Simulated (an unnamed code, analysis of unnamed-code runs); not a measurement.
## Formation energy and levels of the substitutional impurity B_Si in SiC (F-43m)

Wanted: the transition levels of a substitutional impurity in SiC (F-43m), from a cell of 54 host atoms with 1 Si taken out and 1 B put in.

Method: place-levels on PBE runs: charge-transition levels and formation energies with image-charge correction and potential alignment at the atomic sites; PAW set soft_1, in the unnamed code.

The experiments to compare with:

“Insight into the structural, elastic and electronic properties of a new orthorhombic 6O-SiC polytype” (2020, pmc:7200658) quotes from earlier work for SiC, cubic 3C zincblende (literature value): band gap (indirect gap) 2.4 eV [literature value; measurement temperature and method not stated].

## (1) Starting point

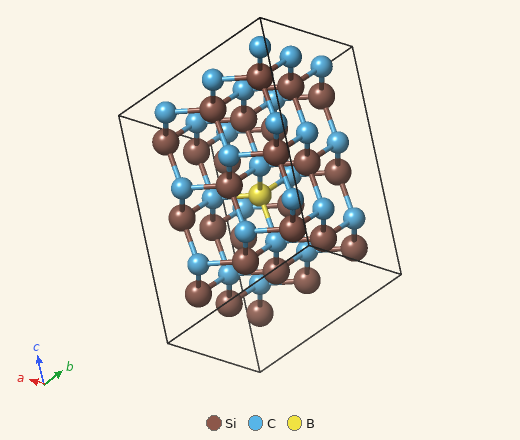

Start, viewed slightly off an axis; silicon brown, carbon blue, boron yellow.

The cell holds 54 atoms: 26 Si, 27 C and 1 B. Cell: a = 9.290 Å, b = 9.290 Å, c = 9.290 Å, α = 60.0°, β = 60.0°, γ = 60.0°. It derives from SiC (space group F-43m). Nearest the centre at fractional (0.333, 0.667, 0.667): B35 at 0.00 Å, C18 at 1.90 Å, C36 at 1.90 Å, C30 at 1.90 Å, C34 at 1.90 Å, Si25 at 3.10 Å, Si17 at 3.10 Å, Si13 at 3.10 Å.

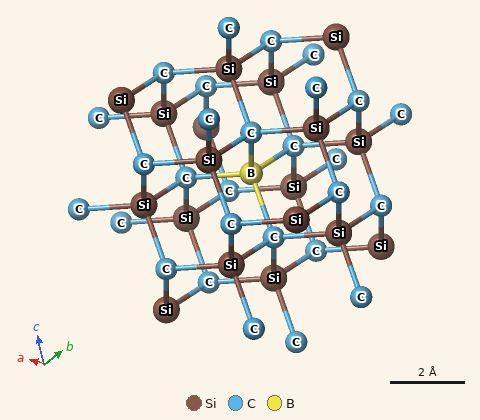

The atoms within 5 Å of the centre.

Coordinates:

```xyz
54
Lattice="0.0000 6.5691 6.5691 6.5691 0.0000 6.5691 6.5691 6.5691 0.0000" Properties=species:S:1:pos:R:3 pbc="T T T"
Si    0.0000    0.0000    0.0000
C     1.0948    1.0948    1.0948
Si    2.1897    2.1897    0.0000
C     3.2845    3.2845    1.0948
Si    4.3794    4.3794    0.0000
C     5.4742    5.4742    1.0948
Si    2.1897    0.0000    2.1897
C     3.2845    1.0948    3.2845
Si    4.3794    2.1897    2.1897
C     5.4742    3.2845    3.2845
Si    6.5691    4.3794    2.1897
C     7.6639    5.4742    3.2845
Si    4.3794    0.0000    4.3794
C     5.4742    1.0948    5.4742
Si    6.5691    2.1897    4.3794
C     7.6639    3.2845    5.4742
Si    8.7588    4.3794    4.3794
C     9.8536    5.4742    5.4742
Si    0.0000    2.1897    2.1897
C     1.0948    3.2845    3.2845
Si    2.1897    4.3794    2.1897
C     3.2845    5.4742    3.2845
Si    4.3794    6.5691    2.1897
C     5.4742    7.6639    3.2845
Si    2.1897    2.1897    4.3794
C     3.2845    3.2845    5.4742
Si    4.3794    4.3794    4.3794
C     5.4742    5.4742    5.4742
Si    6.5691    6.5691    4.3794
C     7.6639    7.6639    5.4742
Si    4.3794    2.1897    6.5691
C     5.4742    3.2845    7.6639
Si    6.5691    4.3794    6.5691
C     7.6639    5.4742    7.6639
B     8.7588    6.5691    6.5691
C     9.8536    7.6639    7.6639
Si    0.0000    4.3794    4.3794
C     1.0948    5.4742    5.4742
Si    2.1897    6.5691    4.3794
C     3.2845    7.6639    5.4742
Si    4.3794    8.7588    4.3794
C     5.4742    9.8536    5.4742
Si    2.1897    4.3794    6.5691
C     3.2845    5.4742    7.6639
Si    4.3794    6.5691    6.5691
C     5.4742    7.6639    7.6639
Si    6.5691    8.7588    6.5691
C     7.6639    9.8536    7.6639
Si    4.3794    4.3794    8.7588
C     5.4742    5.4742    9.8536
Si    6.5691    6.5691    8.7588
C     7.6639    7.6639    9.8536
Si    8.7588    8.7588    8.7588
C     9.8536    9.8536    9.8536
```

Known beforehand: the electronic dielectric constant, 7.06, and the static one, 10.43, computed on the host (DFPT, PBEsol, on the r2SCAN cell), and a cell off the functional's own equilibrium shifts the ionic part.

The cell's shortest repeat is 9.3 Å.

## (2) What was run first

A transition level is the Fermi level at which two charge states cost the same, so each charge needs its own total energy, at its own relaxed structure.

Each atom starts 0.05 Å or so off its site in a random direction: a symmetric start keeps its symmetry, and would miss off-centre moves and Jahn–Teller distortions. Forces are taken at the zone centre alone. The cell holds 1 electron more than the neutral one, with a uniform background that keeps it neutral on the whole.

The sampling was tested on the host first: at the k-points planned (1x1x1 Gamma-centred) its energy lies 0.250 eV an atom from the dense-mesh value, so the final energies take a denser sampling.

One state's input; the others differ in charge, spin, start and seed, and in occupations where the table says so.

qm1.relax_smeared/input.yaml reads:

```yaml
crystal:
  lattice:
    - [0.0, 2.18969493, 2.18969493]
    - [2.18969493, 0.0, 2.18969493]
    - [2.18969493, 2.18969493, 0.0]
  atoms:
    - { symbol: Si, position: [0.0, 0.0, 0.0] }
    - { symbol: C, position: [0.25, 0.25, 0.25] }
  supercell: [3, 3, 3]
  defects: [{ substitution: { at: 34, symbol: B } }]
total_charge: -1
basis:
  ecutwfc: 420
  xc_grid: 2
hamiltonian:
  xc: pbe
  pseudopotentials: { kind: paw, paw: { folder: soft_1 } }
kpoints:
  mp_grid: { grid: [1, 1, 1] }
scf:
  occupations: { method: fermi_dirac, width: 0.01 }
  max_iter: 80
output:
  forces: true
  charged_corrections: { epsilon: 7.06, static_epsilon: 10.43 }
relax:
  f_tol: 0.01
  max_steps: 80
  random_displacement: { amplitude: 0.05, seed: 4575 }
checkpoint:
  write: "../qm1.relax_smeared.run"
  compress: false
  write_wavefunctions: true
  write_every: 100000
```

On the command line:

```
$ dft run input.yaml --threads 4 --pin off --max-ram 7536MiB --backend cpu --events-out ev --progress --plain --runs-dir out
```

Defect states can disperse in a cell of this size, so the energy is taken again at a 2×2×2 shifted mesh, on the relaxed structure.

The run of this state that the levels use, under PBE:

qm1.point/input.yaml reads:

```yaml
crystal:
  checkpoint: "../qm1.relax_smeared.run"
  host: checkpoint
total_charge: -1
basis:
  ecutwfc: 420
  xc_grid: 2
hamiltonian:
  xc: pbe
  pseudopotentials: { kind: paw, paw: { folder: soft_1 } }
kpoints:
  mp_grid: { grid: [2, 2, 2], shift: [0.5, 0.5, 0.5] }
scf:
  occupations: { method: fermi_dirac, width: 0.01 }
  max_iter: 80
output:
  forces: true
  eigenvalues: true
  charged_corrections:
    epsilon: 7.06
    static_epsilon: 10.43
    defect_position: [0.333333, 0.666667, 0.666667]
  eigenstates: { localisation: true }
  populations: true
  band_densities: [{ bands: [v1, v1] }, { bands: [c1, c1] }]
  write_density: true
  write_potential: true
  volumetric_format: npy
checkpoint:
  read: "../qm1.relax_smeared.run"
  write: "../qm1.point.run"
  compress: false
  write_wavefunctions: false
  write_every: 100000
```

Relaxations under PBE at the zone centre alone; times on 4 threads of Arm Neoverse V2, shared host:

```
charge  moment (μB)  occupations    outcome  steps  largest displacement against the far atoms (Å)   time
    −1            0  fermi-dirac  converged      5                                            0.10  8.8 s
     0            1  fermi-dirac  converged      8                                            0.37   30 s
```

Single points under PBE at a 2×2×2 shifted mesh; times on 4 threads of Arm Neoverse V2, shared host:

```
charge  moment (μB)  occupations    outcome  time
    −1            0  fermi-dirac  converged  23 s
     0            1  fermi-dirac  converged  51 s
```

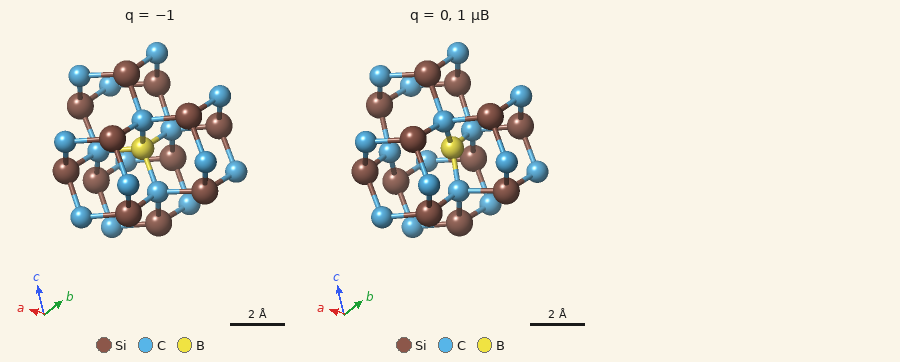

The structures near the centre after relaxation with PBE, by charge.

Distances (Å) from B35 to the nearest atoms after relaxation with PBE:

```
charge  moment (μB)      1.      2.      3.      4.       5.       6.
    −1            0  C 1.79  C 1.79  C 1.79  C 1.79  Si 3.06  Si 3.06
     0            1  C 1.66  C 1.66  C 1.66  C 2.53  Si 2.79  Si 2.79
```

## (3) Placing the levels, PBE

A charged cell interacts with its images and the background, and its potential has another zero than the host's. place-levels removes the first by a point-charge model, screened by the static dielectric constant since the ions have relaxed around the charge, and the second by comparing potentials at atoms far from the defect.

The host is a run of the defect-free crystal in the same cutoffs, grids and k-points, so that basis and sampling errors cancel in part in the differences. Its band edges come from a run of the primitive cell that searches the zone for them. Chemical potentials are energies per atom of Si (diamond) and B (alpha-rhombohedral (B12)), run with the same functional and cutoff.

levels.point.yaml reads:

```yaml
host:
  run: host.point.run
  levels_from: { run: edges.point.run }
states: [qm1.point.run, q0_M1.point.run]
geometry_from:
  qm1.point.run: qm1.relax_smeared.run
  q0_M1.point.run: q0_M1.relax_smeared.run
chemical_potentials:
  Si:
    energy: -635.811046
    dataset: <sha256 of the dataset>
  B:
    energy: -155.916057
    dataset: <sha256 of the dataset>
epsilon: 7.06
static_epsilon: 10.43
vertical:
  - { from: qm1.point.run, to: qm1.point_neutral.run }
```

On the command line:

```
$ dft place-levels levels.point.yaml -- --threads 4 --pin off --max-ram 7536MiB
```

Numbers of over 12 decimals in the logs are rounded to 6 here.

The log of the run:

```text
[... repeated set-up lines and file paths are left out, and long positions are rounded to six places ...]
(0/-1) 0.092 eV beneath the valence edge, in the valence band
formation energy of charge 0: +2.827 eV with the Fermi level at the valence edge
formation energy of charge -1: +2.736 eV with the Fermi level at the valence edge
vertical -1 to 0: no energy, since no alignment is typed
  the change from vertical[0].from (qm1.point.run) to vertical[0].to (qm1.point_neutral.run): by its potential at epsilon 7.06 it stands at 0.369 0.705 0.704, with an rms radius of about 4.3 Å (2.5 2.5 2.5 Å across the planes of the cell's vectors); [...]
  edges by pbe of host.levels_from (edges.point.run), its mesh sampled to repeats of 34.06 Å (the valence edge +0.095 eV and the conduction edge -0.467 eV from those of the host's own run), gap 1.373 eV; the host is sampled to repeats of 18.58 Å
  the defect's cells are sampled to repeats of 18.58 Å, like sampling
  charge 0: +0.000 eV for its dipole among its images, +0.000 omitted
  charge -1: -23461.4719 eV with its correction of +0.393 eV, at epsilon 10.43, aligned at sites: -0.1520 eV, mean over 19 atomic sites at or beyond 4.65 Å from the defect at [0.3333, 0.6667, 0.6667], with +0.000000 for the charge's moments and without [...]
  of states[1] (q0_M1.point.run): its alignment with the host at atomic sites is doubtful: the mean over the far sites moves by -0.0654 eV from their farther parts to their nearer, more than 0.05 eV. [...]
  of states[0] (qm1.point.run): how wide its charge is, is not read beside other atoms or cores, and a band state would take no correction. [...]
  of vertical[0].from (qm1.point.run): it parts from the run at its places by a charge that spreads by about 2.5 Å along one vector (1.3 Å or more is wide), by its potential at epsilon 7.06, taken for that of held ions (one typed too small widens it), where [...]
  vertical[0].to (qm1.point_neutral.run): levels filled in part (TS 0.005 eV): its energy is of no whole electron's
  of vertical[0].to (qm1.point_neutral.run): its moments are held at its close (magnetization.spin_locking), by a field of 0.037 eV a Bohr magneton, and its energy and levels are of the state that this holds: a run that lets them go can end lower
```

The job ended after 0.19 s (4 threads of Arm Neoverse V2, shared host).

Levels between the charges placed, in eV above the valence top:

```
     gap (eV)  (0/−1)
PBE      1.37   -0.09
```

Corrections by state:

```
charge  moment (μB)  image terms and alignment (eV)  band filling (eV)  ε used  over the lowest of its charge, as the program ranks them, band filling apart (eV)
     0          1.0                           0.000                  -       -                                                                              0.000
    −1          0.0                           0.393                  -   10.43                                                                              0.000
```

The charged structures listed were also run neutral, and place-levels reads from each pair, by the potential or the spins, how wide the charge is by which they differ; that can be the carrier of either run.

```
charge  rms radius (Å)  spread where it is widest against the cell (Å)  wide from (Å)  reading
    −1             4.3                                            2.48           1.31     wide
```

The neutral runs of these pairs need not share the spin of the lowest neutral state, and very wide values only mean spread over the cell.

From the program's caveats on the states, each cut to its opening words:

- charge 0 (1 μB): its alignment with the host at atomic sites is doubtful: the mean over the far sites moves by -0.0654 eV from their farther parts to their nearer, more than [...]
- charge −1: how wide its charge is, is not read beside other atoms or cores, and a band state would take no correction

Chemical potentials of the elements' reference phases, run alike. Formation energies (elemental references), with the Fermi level at the valence top and at the conduction bottom (gap 1.37 eV):

```
charge  at valence top (eV)  at conduction bottom (eV)  correction included (eV)
     0                 2.83                       2.83                      0.00
    −1                 2.74                       1.36                      0.39
```

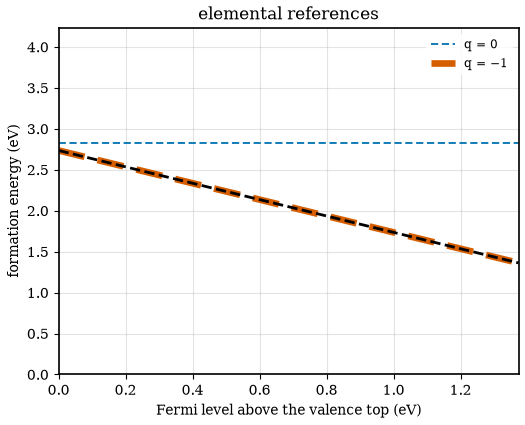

Formation energy against Fermi level; the thick line follows the lowest charge state.

The charge transition levels (eV, zero at the valence-band top of the host):

```
      conduction bottom  valence top
B_Si               1.37         0.00
```

```
       level  energy (eV)
B_Si  (0/−1)        -0.09
```

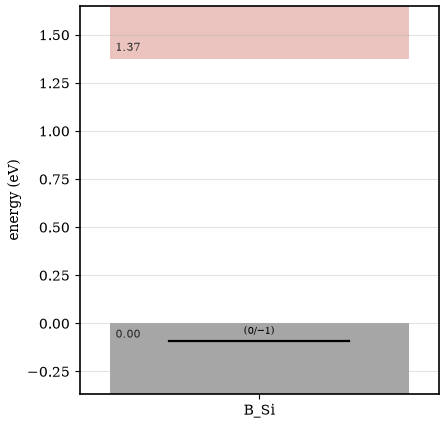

Charge transition levels. Shaded: valence and conduction bands.

## (4) Summary of results

| Property | Result |
| --- | --- |
| gap of the host | 1.37 eV (PBE) |
| level (0/minus 1) | 0.09 eV below the valence top |
| lowest of the charges placed, just above the valence top (0.02 eV) | −1 |
| lowest of the charges placed, just below the conduction bottom (0.02 eV) | −1 |
| lowest formation energy at mid-gap of the charges run, elemental references | 2.05 eV |
| standing of these levels | doubtful, see below |

Of the charges placed (−1 and 0), −1 is the lowest from 0.02 eV above the valence top to 0.02 eV below the conduction bottom, a gap of 1.37 eV. A neutral run at a charged structure lies 0.28 eV below the neutral state placed. Unless it holds a band carrier, charge 0 isn't at its lowest here, and with that energy the steps would read (0/−1) 0.18 eV, which can change which charges are lowest. (0/−1) lies 0.09 eV from a band edge, less than the doubt on such levels. Charges above 0 and below −1 were not placed, so these runs say nothing of levels that involve them. States placed: 0 at 1 μB; −1 at 0 μB. Other spin states or structures, where not listed, weren't placed. B is taken at its element; compounds, which aren't counted here, bound the chemical potentials and would shift these formation energies. The program doubts the alignment of potentials for at least one state, a sign that the cell is small. What this leaves open: PBE makes the gap too small and tends to spread out bound carriers; force components of up to 0.34 eV/Å remain in a run at the final settings.

Computed beside measured:

```
                             quantity  measured              PBE
band gap (least gap of the host) (eV)       2.4  1.37 (-1.03 eV)
```

Measured values from pmc:7200658 (2020).

**Verdict.** The band gap is off by -1.03 eV: a clear miss. Local and semilocal functionals usually give gaps below the measured ones. Zero-point and thermal motion shift the measured gap.

[Logs are printed without paths, hosts, clocks, repeated set-up lines and the standing remarks that a program may print on its own settings, such as how far it seeks lower states.]

[Hosts, paths, dates, database ids (printed as entryN), source tags and the programs' standing remarks are cut or masked in the printed files.]

[Where a table of states has a column of steps, it counts the stored structures, which are thinned; the runs took as many ionic steps or more.]

[A defect's name tells the site on which it was built; relaxed atoms can leave that site.]

[For some hosts the program warned that the k-mesh of the response run may be too coarse for force constants and the static dielectric constant; such warnings are not shown here.]
